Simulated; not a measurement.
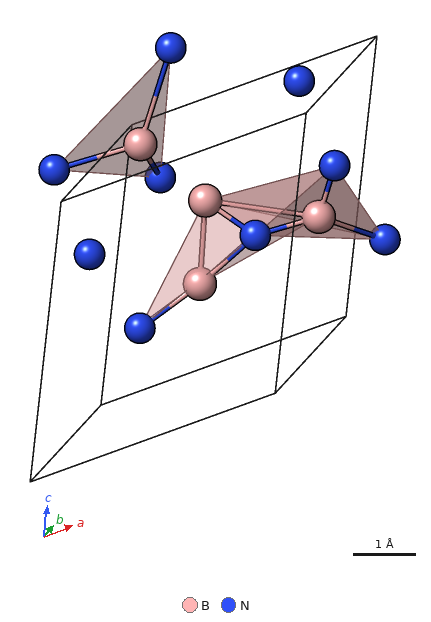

*The input geometry (polyhedral view of the cell of the calculation, seen slightly off an axis; polyhedra are completed across the faces of the cell).*

BN: single-point calculation

BN (P1, 8 atoms in the cell), computed with DFT PBE+D3(BJ), scalar-relativistic, plane waves, PAW, no spin polarisation.

The structure derives from a Materials Project entry. It belongs to a series of runs on one base structure; here: all atoms moved at random (sigma 0.3 A a component), cell strained at random (sigma 0.01). Figures and captions count atoms from 1; the log counts them from 0 in places.

## What the program printed
```
Engine: dft, x86_64-unknown-linux-gnu
Pseudopotentials: kind: paw
Pseudopotential: B, paw, valence charge 3, recommended cutoff 420 eV (normal), B.paw
Pseudopotential: N, paw, valence charge 5, recommended cutoff 420 eV (normal), N.paw
Functional definition: PBE
  parameter kappa = 0.804
  parameter beta = 0.06672455060314922
  exchange = pbe_x(kappa = kappa, mu = beta*pi^2/3)
  correlation = pbe_c(beta = beta)
Crystal: 8 atoms, lattice volume = 71.178 Å³
Basis set: ecut = 420 eV, 1373 PW (Γ), exchange–correlation on 60×64×64 points (8 copies of the dense FFT grid, shifted against one another)
Bands: 24, of which v1, the nominal top of the filled ones, is band 16 counted from 1 (15 counted from 0)
Symmetry: 1 space group operations
Space group: P1 (ITA 1), of the structure as read, at distance tolerance 4.1e-5 Å
k-points: 112 of 216 (time reversal used)
Non-local potential: B, projectors of the file, l = 0: 2, l = 1: 2, l = 2: 1
Non-local potential: N, projectors of the file, l = 0: 2, l = 1: 2, l = 2: 1
PAW form: soft (Blöchl's): semilocal exchange-correlation on the pseudo side does not see the compensation charge
PAW one-centre angular grid: B, 110 points (default); XC on 64 Gauss nodes
PAW one-centre angular grid: N, 110 points (default); XC on 64 Gauss nodes
Initial density: superposition of atomic densities (neutral atoms: chi_scale 0, normalization atom), corrected by the library's trained network
Initial wavefunctions: pseudopotential atomic-orbital guess
Functional: x = pbe(κ = 0.804, μ = 0.2195149727645171), c = pbe(β = 0.06672455060314922)
SCF iter   1: F=—  HF=-2134.034749 eV  |F-HF|=—  |Δ(HF+E_count)|=         —  Δρ=2.65e-2  dr2=3.50e-1  ethr=1.77e-3  ⟨swp⟩=6.1  Hψ=14098  notcnv=0  defer=108
preconditioner: auto → LDOS  [insulator: Δε(μ)=0.053 eV  Ē_g=14.207 eV  σ=0.050 eV  W_gap=0.54  n_scr=14 (ndim 8)  ℏωp=24.9 eV  f_vac=0.061  D(μ)=1.31/eV (n_scr^D=8)  ε∞_Penn≈4.1  β→1.0]
SCF iter   2: F=—  HF=-2133.994489 eV  |F-HF|=—  |Δ(HF+E_count)|=   4.03e-2  Δρ=1.29e-2  dr2=1.02e-1  ethr=1.09e-3  ⟨swp⟩=2.4  Hψ=5569  notcnv=0  defer=382
SCF iter   3: F=—  HF=-2133.968119 eV  |F-HF|=—  |Δ(HF+E_count)|=   2.64e-2  Δρ=2.11e-3  dr2=2.88e-3  ethr=3.19e-4  ⟨swp⟩=2.1  Hψ=4259  notcnv=0  defer=382
SCF iter   4: F=—  HF=-2133.967804 eV  |F-HF|=—  |Δ(HF+E_count)|=   3.15e-4  Δρ=3.83e-4  dr2=8.00e-5  ethr=9.00e-6  ⟨swp⟩=2.0  Hψ=3436  notcnv=0  defer=382
SCF iter   5: F=—  HF=-2133.967815 eV  |F-HF|=—  |Δ(HF+E_count)|=   1.13e-5  Δρ=1.04e-4  dr2=6.66e-6  ethr=2.50e-7  ⟨swp⟩=2.1  Hψ=4003  notcnv=0  defer=382
SCF iter   6: F=—  HF=-2133.967816 eV  |F-HF|=—  |Δ(HF+E_count)|=   7.40e-7  Δρ=3.90e-5  dr2=8.75e-7  ethr=2.08e-8  ⟨swp⟩=2.3  Hψ=3705  notcnv=0  defer=382
SCF iter   7: F=-2133.967816 eV  HF=-2133.967816 eV  |F-HF|=2.46e-8  |Δ(HF+E_count)|=   5.77e-8  Δρ=1.27e-5  dr2=6.92e-8  ethr=3.13e-10  ⟨swp⟩=13.4  Hψ=21530  notcnv=0
SCF 1 converged in 7 iterations: F = -2133.967816 eV  dr2 = 6.92e-8
  greatest PAW one-centre occupation: 0.909 electrons in one spin orbital (limit 2), on the N atom at site 6 (counted from 0), in its partial waves of l = 0
```

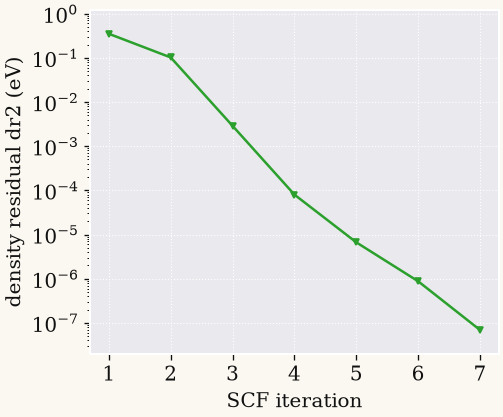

*Convergence of the self-consistent field: density residual dr2 against the SCF iteration.*

The residual falls at every step.

```
SCF converged after 7 iterations
Free energy (F): -2133.967816 eV
Harris-Foulkes:  -2133.967816 eV  (|F-HF|=2.46e-8)
Internal energy: -2133.965865 eV  (E = F + TS)
E sigma→0 (E₀):  -2133.966841 eV
Entropy (-TS):   -0.001951 eV (-0.244 meV/atom)
Fermi energy:    5.701237 eV
--- Per-component energies (eV) ---
  E_band       = -95.823659
  E_kinetic    = 776.248260
  E_local      = -1636.711980  (includes V_loc(G=0)·N_el)
  E_nonlocal   = 266.331978
  E_hartree    = 531.544187
  E_xc         = -373.963754
  E_vxc        = -463.537903  (∫ρ·V_xc dr)
  E_paw        = -836.314240  (= ΣΔE_a)
  E_vpaw       = -101.242523  (= ΣTr[D̂ρ^β])
  E_aug_tail   = 0.000427  (compensation charges beyond the density's cutoff)
  E_ewald      = -859.954879
  E_disp       = -1.145864  (pairwise vdW)
  E_smearing   = -0.001951  (= −TS)
  E_closure    = 0.000000  (closes the sum)
  Σ components = -2133.967816   (vs F -2133.967816, Δ=0.00e0)
--- Forces (eV/Å), atoms counted from 1 ---
  atom   1  B     11.15930523    -2.23582295    -0.07604708
  atom   2  B    -32.07932560    31.94201082   -27.86928778
  atom   3  B     45.90914962   -11.51524784     7.56202404
  atom   4  B      0.57835591     2.44110264    -1.04690112
  atom   5  N      6.60997900    -2.58893934   -11.09177076
  atom   6  N    -55.02443766     6.71976417    31.48278882
  atom   7  N     23.97079027   -25.75448103    -1.41762191
  atom   8  N     -1.12432662     0.99175008     2.45719492
  max |Σ_I F_I| component: 5.10e-4 eV/Å
--- Stress (GPa, compression-positive) ---
      143.767237     -68.570487     -48.682252
      -68.570422      38.317352     -37.295007
      -48.682191     -37.294916     199.272804
  P = ⅓ Tr σ = 127.1191 GPa (1271.191 kbar)
--- Band table (eV; the first three rows and the last of 112) ---
  k-point 0: bands = ["-17.0543", "-12.4163", "-10.8551", "-8.1655", "-7.5471", "-4.1808", "-3.6126", "-1.8841", "-1.5074", "0.5648", "1.1897", "1.7433", "2.5001", "2.7601", "4.5119", "5.1326", "6.7030", "8.3050", "10.0466", "10.7169", "11.7328", "12.8081", "14.5409", "15.1737"]
  k-point 1: bands = ["-17.0432", "-12.3804", "-10.9656", "-8.2028", "-7.4602", "-4.1495", "-3.6520", "-2.1059", "-1.2283", "0.3597", "1.2441", "1.9492", "2.3887", "3.1728", "4.5381", "5.0196", "6.2896", "8.2652", "10.1196", "10.7666", "11.7544", "12.9625", "14.6298", "14.9679"]
  k-point 2: bands = ["-17.0208", "-12.2904", "-11.1964", "-8.2519", "-7.3302", "-4.1090", "-3.6762", "-2.2931", "-1.0165", "0.2700", "1.3151", "1.7869", "2.6931", "4.0159", "4.3533", "4.9504", "5.7397", "7.7554", "10.1097", "10.8662", "12.2315", "13.1372", "14.5816", "14.8938"]
  k-point 111: bands = ["-16.9398", "-12.8644", "-10.6376", "-8.1753", "-6.9749", "-4.7676", "-3.4793", "-2.9476", "-1.3314", "-0.1769", "1.3990", "2.7851", "3.6403", "3.7880", "4.5186", "5.4121", "5.6395", "8.0236", "9.5799", "11.3702", "12.3886", "13.2998", "14.0079", "14.4396"]
```

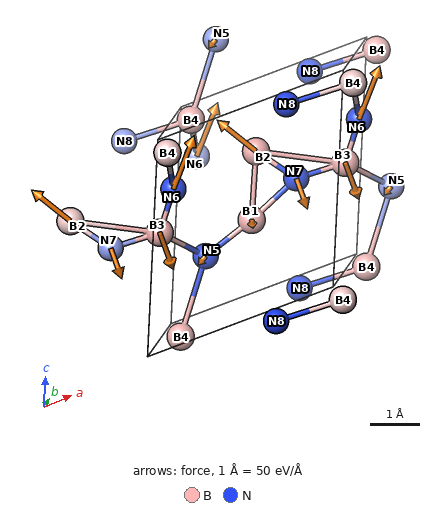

*Forces on the atoms as orange arrows (ball-and-stick view of the cell of the calculation, seen at an oblique angle; neighbours outside the cell are drawn fainter; atoms are numbered from 1 in the order of the input); the smallest are left out.*

The largest act on N6 (63.75 eV/Å); B2 (53.16 eV/Å); B3 (47.93 eV/Å); N7 (35.21 eV/Å). The geometry is not a stationary point of this energy.

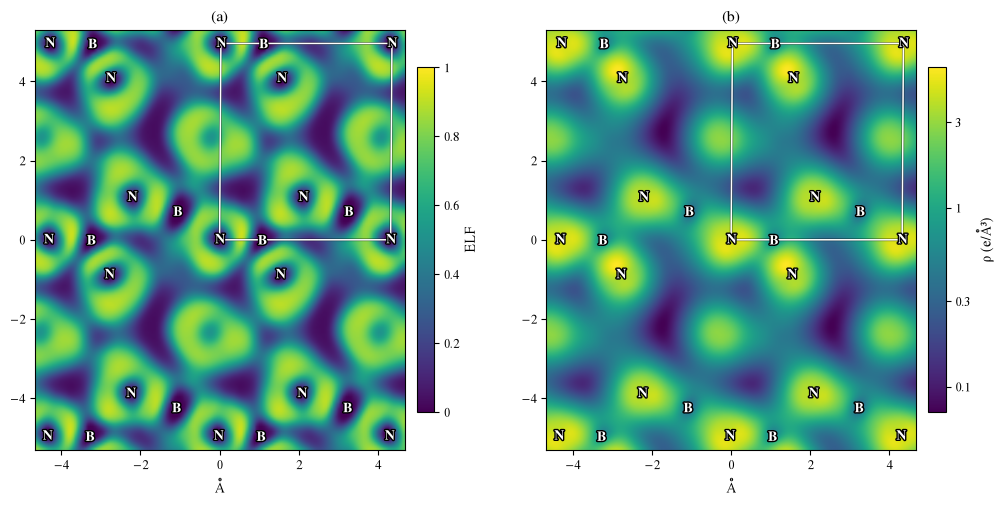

*(a) ELF; (b) valence pseudo-density on the (011) plane of the conventional cell.*

The section cuts through B and N sites. B–N (1.09 Å): the density is about 3.6 e/Å³ at the midpoint; the ELF peaks at about 0.90 between the atoms (inside overlapping PAW spheres, so only a guide) (a polar covalent bond). Away from the nuclei the density in this plane falls to 0.07 e/Å³ at its lowest. In a PAW calculation such maps are meaningful between the atoms, not at the nuclei.

The run was set up as follows.

## Input file
```yaml
crystal:
  lattice:
    - [0.0139113307, -0.0118651413, 4.3195046162]
    - [2.4702935456, 3.305207657, 2.1586599705]
    - [-2.4884665689, 3.3293004494, 2.1425751673]
  atoms:
    - { symbol: B, position: [0.4588804808, 0.6415449479, 0.3855198328] }
    - { symbol: B, position: [0.4840033988, 0.4840005118, 0.7178307494] }
    - { symbol: B, position: [-0.0216119648, 0.4706243932, 0.5072050229] }
    - { symbol: B, position: [0.066163237, 0.9212741408, -0.0685958657] }
    - { symbol: "N", position: [0.2088396219, 0.6998156378, 0.2904545927] }
    - { symbol: "N", position: [0.0597427683, 0.324391802, 0.704064753] }
    - { symbol: "N", position: [0.7101394411, 0.495642438, 0.5192328014] }
    - { symbol: "N", position: [0.7006429768, -0.0372938715, -0.0557118865] }
basis:
  ecutwfc: 420
kpoints:
  mp_grid: { grid: [6, 6, 6] }
hamiltonian:
  xc: pbe
  dispersion: d3bj
scf:
  occupations: { method: gaussian, width: 0.05 }
output:
  forces: true
  stress: true
  eigenvalues: true
  write_density: true
  write_potential: true
  elf: true
  volumetric_format: npy
```

Launched with:
```bash
dft run input.yaml --threads 1 --pin off --max-ram 2560MiB --backend cpu --events-out ev --progress --plain --runs-dir out
```

## Summary

```json
{"quantity": "outcome", "value": "converged"}
{"quantity": "space group (tolerance 0.01 Å)", "value": "P1 (1)"}
{"quantity": "electrons treated", "value": "32"}
{"quantity": "free energy", "value": "−2133.9678 eV"}
{"quantity": "Fermi energy", "value": "5.701 eV"}
{"quantity": "gap on the k-point mesh", "value": "none (metallic)"}
{"quantity": "pressure", "value": "127.12 GPa"}
{"quantity": "largest force (length of the vector)", "value": "63.750 eV/Å"}
{"quantity": "hardware", "value": "1 thread of Intel Xeon @ 2.50GHz (Skylake/Cascade Lake), 32 GiB of memory available, shared host"}
{"quantity": "wall time", "value": "26 s"}
{"quantity": "peak memory", "value": "0.48 GiB"}
```
